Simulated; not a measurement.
# AlBeH₂ (doublet): correlated methods under varied settings at twist about Al1–Be2 = 180.0°

Aim: run AlBeH₂ (doublet) at one geometry under a spread of methods and options, and see what each costs and gives.

The runs use an electronic-structure code, Gaussian basis; the settings change from run to run.

12 further runs of the same task are left out: 10 that didn't finish, 2 set aside as unsound or not needed. Runs told in other sessions of the task aren't counted.

## (1) The system

The geometry derives from a PBE0/def2-TZVP stationary point (not a proven minimum). One half is turned about the bond named; the halves are rigid.

4 atoms, charge 0, spin multiplicity 2.

Atoms are counted from 1 here; the program's logs count them from 0.

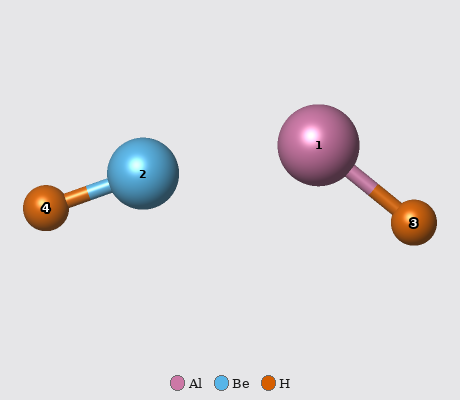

The structure; aluminium pink, beryllium blue, hydrogen orange; atoms are numbered from 1 in the order of the file.

## (2) CCSDT on UHF/6-31G

Input file in.yaml:

```yaml
crystal:
  periodic: [false, false, false]
  atoms:
    - {symbol: Al, position_ang: [0.000000, -0.100086, 0.611195]}
    - {symbol: Be, position_ang: [0.000000, 0.132668, -1.696021]}
    - {symbol: H, position_ang: [0.000000, 0.985341, 1.790789]}
    - {symbol: H, position_ang: [0.000000, 0.507664, -2.987429]}
basis:
  gaussian: {orbitals: 6-31G}
magnetization: {spin_polarized: true, initial_magnetization: 1}
correlation: {method: ccsdt, electrons: outside_noble_gas}
accuracy: high
```

Command:

```bash
$ dft run in.yaml --threads 1 --pin off --events-out ev --progress --plain --max-ram 2393MiB
```

Output, cut to the lines that bear on the results:

```text
Functional definition: HF
  name "HF"
  cite "Fock, Z. Phys. 61, 126 (1930) doi:10.1007/BF01340294"
  parent pbe
[...]
579 factors; integrals over basis functions are off by at most 3.8e-9 eV
[...]
mean field -7010.06345492 eV, -257.6150803766 hartree, gradient 2.6e-8 eV, S^2 0.762360; 7 other end points of the search recorded, 0 dependent functions left out
determinant -7010.06345492 eV, -257.6150803766 hartree, with singles and doubles -7011.92839071 eV, -257.6836155028 hartree
determinant -7009.39482591 eV, -257.5905087138 hartree, with singles and doubles -7011.40811579 eV, -257.6644957521 hartree
determinant -7007.15378603 eV, -257.5081520171 hartree, with singles and doubles -7009.34978295 eV, -257.5888534153 hartree
determinant -7010.06345492 eV, -257.6150803766 hartree, with singles and doubles -7011.92821813 eV, -257.6836091605 hartree
determinant -7009.39482591 eV, -257.5905087138 hartree, with singles and doubles -7011.40812598 eV, -257.6644961266 hartree
6 core orbitals not correlated: weight in the atoms' cores, before any rotation towards them, 1.000 or more for the frozen orbitals, at most 0.000 for the correlated occupied ones
reference -7010.06345492 eV, -257.6150803766 hartree; 4, 3 occupied and 16, 17 virtual orbitals, 579 factors
second order -1.28447836 eV of doubles, -0.00000000 eV of singles
cycle   1  -1.64617150 eV  change   -3.6e-1 eV  update   6.3e-2
[...]
cycle  29  -1.91387585 eV  change  -9.9e-11 eV  update  3.2e-10
Total energy: -7011.97733076 eV, -257.6854140166 hartree
```

Wall time 1.7 s (1 thread of INTEL XEON PLATINUM 8581C at 2.30GHz, shared host).

From the report: ⟨S²⟩ of the determinant 0.762 (pure doublet: 0.75); correlation -1.9139 eV; T1 0.020; largest double amplitude 0.04.

## (3) BCCD on UHF/6-31G*

in.yaml, as its differences from that of step 2:

```diff
@@ -8,5 +8,5 @@
 basis:
-  gaussian: {orbitals: 6-31G}
+  gaussian: {orbitals: "6-31G*"}
 magnetization: {spin_polarized: true, initial_magnetization: 1}
-correlation: {method: ccsdt, electrons: outside_noble_gas}
-accuracy: high
+correlation: {method: bccd, electrons: outside_noble_gas}
+scf: {lower_state_search: off}
```

Same command.

Output, cut to the lines that bear on the results:

```text
Functional definition: HF
  name "HF"
  cite "Fock, Z. Phys. 61, 126 (1930) doi:10.1007/BF01340294"
  parent pbe
[...]
369 factors; integrals over basis functions are off by at most 1.2e-3 eV
[...]
mean field -7010.54527259 eV, -257.6327868495 hartree, gradient 3.3e-6 eV, S^2 0.773417; 0 other end points of the search recorded, 0 dependent functions left out
6 core orbitals not correlated: weight in the atoms' cores, before any rotation towards them, 1.000 or more for the frozen orbitals, at most 0.000 for the correlated occupied ones
reference -7010.54527259 eV, -257.6327868495 hartree; 4, 3 occupied and 28, 29 virtual orbitals, 369 factors
second order -1.88528117 eV of doubles, -0.00000000 eV of singles
cycle   1  -2.34974245 eV  change   -4.6e-1 eV  update   6.6e-2
[...]
cycle  13  -2.58410686 eV  change    3.3e-6 eV  update   4.6e-6
Total energy: -7013.12937945 eV, -257.7277510250 hartree
Checks for a lower state left out: stability, starts, cluster_reference, orbital_swaps, neighbouring_geometries, increment
```

Wall time 0.45 s (1 thread of INTEL XEON PLATINUM 8581C at 2.30GHz, shared host).

From the report: ⟨S²⟩ of the determinant 0.773 (pure doublet: 0.75); correlation -2.5841 eV; largest double amplitude 0.04.

## (4) CASSCF(1,9)/6-31G

Input file in.yaml:

```yaml
crystal:
  periodic: [false, false, false]
  atoms:
    - {symbol: Al, position_ang: [0.000000, -0.100086, 0.611195]}
    - {symbol: Be, position_ang: [0.000000, 0.132668, -1.696021]}
    - {symbol: H, position_ang: [0.000000, 0.985341, 1.790789]}
    - {symbol: H, position_ang: [0.000000, 0.507664, -2.987429]}
basis:
  gaussian: {orbitals: 6-31G, point_charges: [{charge: -1.00, position_ang: [3.086, -0.391, 0.430]}]}
magnetization: {spin_polarized: false, initial_magnetization: 1}
correlation: {active_space: {window: {electrons: 1, orbitals: 9}}}
accuracy: high
```

The command is unchanged.

Output:

```text
Functional definition: HF
  name "HF"
  cite "Fock, Z. Phys. 61, 126 (1930) doi:10.1007/BF01340294"
  parent pbe
  exchange = exact_x
  correlation = 0
578 factors; integrals over basis functions are off by at most 3.8e-9 eV
mean field evaluation 1: about -7009.9610 eV, gradient 9.4e0 eV
mean field evaluation 2: about -7009.9607 eV, gradient 9.4e0 eV
mean field evaluation 4: about -7010.9800 eV, gradient 5.2e-1 eV
mean field evaluation 8: about -7010.9846 eV, gradient 2.6e-3 eV
mean field evaluation 16: about -7010.2506 eV, gradient 2.2e0 eV
mean field -7010.98457853 eV, -257.6489310450 hartree, gradient 4.6e-8 eV, S^2 0.750000; 2 other end points of the search recorded, 0 dependent functions left out
reference -7010.98457853 eV, -257.6489310450 hartree; 10, 9 occupied and 16, 17 virtual orbitals, 578 factors
state -7010.98457853 eV, -257.6489310450 hartree
Total energy: -7010.98457853 eV, -257.6489310450 hartree
```

It took 0.48 s on 1 thread of INTEL XEON PLATINUM 8581C at 2.30GHz, shared host.

From the report: 9 determinants; active occupations 1.00, 0.00, 0.00, 0.00, 0.00, 0.00, 0.00, 0.00, 0.00. With so small a space the active step adds no correlation: the energy is the mean field's.

## (5) NEVPT2(5,8)/6-31G

Input file in.yaml:

```yaml
crystal:
  periodic: [false, false, false]
  atoms:
    - {symbol: Al, position_ang: [0.000000, -0.100086, 0.611195]}
    - {symbol: Be, position_ang: [0.000000, 0.132668, -1.696021]}
    - {symbol: H, position_ang: [0.000000, 0.985341, 1.790789]}
    - {symbol: H, position_ang: [0.000000, 0.507664, -2.987429]}
basis:
  gaussian: {orbitals: 6-31G}
magnetization: {spin_polarized: false, initial_magnetization: 1}
correlation: {method: sc_nevpt2, electrons: outside_noble_gas, active_space: {window: {electrons: 5, orbitals: 8}}}
scf: {lower_state_search: light}
output: {forces: true}
```

Launched as before.

Output, cut to the lines that bear on the results:

```text
Functional definition: HF
  name "HF"
  cite "Fock, Z. Phys. 61, 126 (1930) doi:10.1007/BF01340294"
  parent pbe
[...]
327 factors; integrals over basis functions are off by at most 2.0e-4 eV
[...]
mean field -7010.02769020 eV, -257.6137660475 hartree, gradient 5.4e-6 eV, S^2 0.750000; 6 other end points of the search recorded, 0 dependent functions left out
reference -7010.02769020 eV, -257.6137660475 hartree; 10, 9 occupied and 16, 17 virtual orbitals, 327 factors
state -7011.06919148 eV, -257.6520405134 hartree
state -7011.06919148 eV, -257.6520405134 hartree; corrected -7011.68393883 eV, -257.6746320619 hartree
state -7010.98720826 eV, -257.6490276859 hartree
state -7010.98720826 eV, -257.6490276859 hartree; corrected -7011.62450659 eV, -257.6724479676 hartree
state -7011.06919148 eV, -257.6520405134 hartree; corrected -7011.68393883 eV, -257.6746320619 hartree
[...]
Total energy: -7011.68393883 eV, -257.6746320619 hartree
Atom 0 at     0.000000    -0.100086     0.611195 Å, force    -0.000000    -0.619951    -0.107353 eV/Å
Atom 1 at     0.000000     0.132668    -1.696021 Å, force    -0.000000     0.474543    -0.044040 eV/Å
Atom 2 at     0.000000     0.985341     1.790789 Å, force     0.000000     0.388899     0.331494 eV/Å
Atom 3 at     0.000000     0.507664    -2.987429 Å, force     0.000000    -0.243492    -0.180101 eV/Å
Dipole moment:     0.000000    -0.092723    -0.035494 e Å
```

It took 5.5 s on 1 thread of INTEL XEON PLATINUM 8581C at 2.30GHz, shared host.

From the report: 882 determinants; active occupations 1.96, 1.96, 1.00, 0.04, 0.02, 0.02, 0.01, 0.00.

## (6) CCSDT(Q) on UHF/cc-pVDZ

Input file in.yaml:

```yaml
crystal:
  periodic: [false, false, false]
  atoms:
    - {symbol: Al, position_ang: [0.000000, -0.100086, 0.611195]}
    - {symbol: Be, position_ang: [0.000000, 0.132668, -1.696021]}
    - {symbol: H, position_ang: [0.000000, 0.985341, 1.790789]}
    - {symbol: H, position_ang: [0.000000, 0.507664, -2.987429]}
basis:
  gaussian: {orbitals: cc-pVDZ}
magnetization: {spin_polarized: true, initial_magnetization: 1}
correlation: {method: ccsdt_q, electrons: outside_noble_gas}
scf: {lower_state_search: light}
output: {forces: true}
```

The command is unchanged.

Output, cut to the lines that bear on the results:

```text
Functional definition: HF
  name "HF"
  cite "Fock, Z. Phys. 61, 126 (1930) doi:10.1007/BF01340294"
  parent pbe
[...]
759 factors; integrals over basis functions are off by at most 2.1e-7 eV
[...]
mean field -7011.00910024 eV, -257.6498322012 hartree, gradient 1.8e-6 eV, S^2 0.780413; 10 other end points of the search recorded, 0 dependent functions left out
determinant -7011.00910024 eV, -257.6498322012 hartree, with singles and doubles -7014.15973804 eV, -257.7656160049 hartree
determinant -7010.31615124 eV, -257.6243667950 hartree, with singles and doubles -7013.59302241 eV, -257.7447895896 hartree
determinant -7008.34621101 eV, -257.5519728270 hartree, with singles and doubles -7011.76190273 eV, -257.6774971822 hartree
determinant -7007.68682316 eV, -257.5277407705 hartree, with singles and doubles -7010.99703212 eV, -257.6493887060 hartree
6 core orbitals not correlated: weight in the atoms' cores, before any rotation towards them, 1.000 or more for the frozen orbitals, at most 0.000 for the correlated occupied ones
reference -7011.00910024 eV, -257.6498322012 hartree; 4, 3 occupied and 32, 33 virtual orbitals, 759 factors
second order -2.31532882 eV of doubles, -0.00000000 eV of singles
cycle   1  -2.87596137 eV  change   -5.6e-1 eV  update   7.3e-2
[...]
cycle  19  -3.23765146 eV  change   -3.3e-7 eV  update   2.8e-7
perturbative correction -0.00226879 eV, -0.0000833766 hartree
[...]
Total energy: -7014.24902049 eV, -257.7688970742 hartree
Atom 0 at     0.000000    -0.100086     0.611195 Å, force    -0.000000    -0.344407     0.141115 eV/Å
Atom 1 at     0.000000     0.132668    -1.696021 Å, force    -0.000000     0.538256     0.016842 eV/Å
Atom 2 at     0.000000     0.985341     1.790789 Å, force     0.000000     0.091283    -0.033570 eV/Å
Atom 3 at     0.000000     0.507664    -2.987429 Å, force    -0.000000    -0.285132    -0.124387 eV/Å
Dipole moment:     0.000000    -0.110065    -0.024238 e Å
```

Wall time 42 s (1 thread of INTEL XEON PLATINUM 8581C at 2.30GHz, shared host); peak memory 0.87 GiB.

From the report: ⟨S²⟩ of the determinant 0.780 (pure doublet: 0.75); correlation -3.2399 eV; T1 0.024; largest double amplitude 0.05.

## (7) The runs in one table

Where basis and cores are those of an earlier FCI/6-31G run (-7011.9791 eV), and the records show the same count of frozen orbitals and kind of state, the miss against it is given; a blank cell means that this couldn't be shown.

```tsv
level	correlated	functions	energy (eV)	from FCI (meV)	time
CCSDT on UHF/6-31G	outside noble gas	26	-7011.9773	1.8	1.7 s
BCCD on UHF/6-31G*	outside noble gas	38	-7013.1294		0.45 s
CASSCF(1,9)/6-31G (beside a point charge)		26	-7010.9846		0.48 s
NEVPT2(5,8)/6-31G	outside noble gas	26	-7011.6839	295.2	5.5 s
CCSDT(Q) on UHF/cc-pVDZ	outside noble gas	42	-7014.2490		42 s
```

## (8) What came out

| quantity | value |
| --- | --- |
| runs | 5 |
| quickest | BCCD on UHF/6-31G*, 0.45 s |
| slowest | CCSDT(Q) on UHF/cc-pVDZ, 42 s |

In words: Total energies in different bases, with other cores or another treatment of relativity can't be set against each other. CCSDT(Q) on UHF/cc-pVDZ took 92 times as long as BCCD on UHF/6-31G*; the jobs differ in more than the method. Among the correlated runs with a miss given, it spans +2 to +295 meV.

Hardware for the timed runs behind this: one thread of Intel Xeon Platinum 8581C. The machines were shared, and the program was a development build.
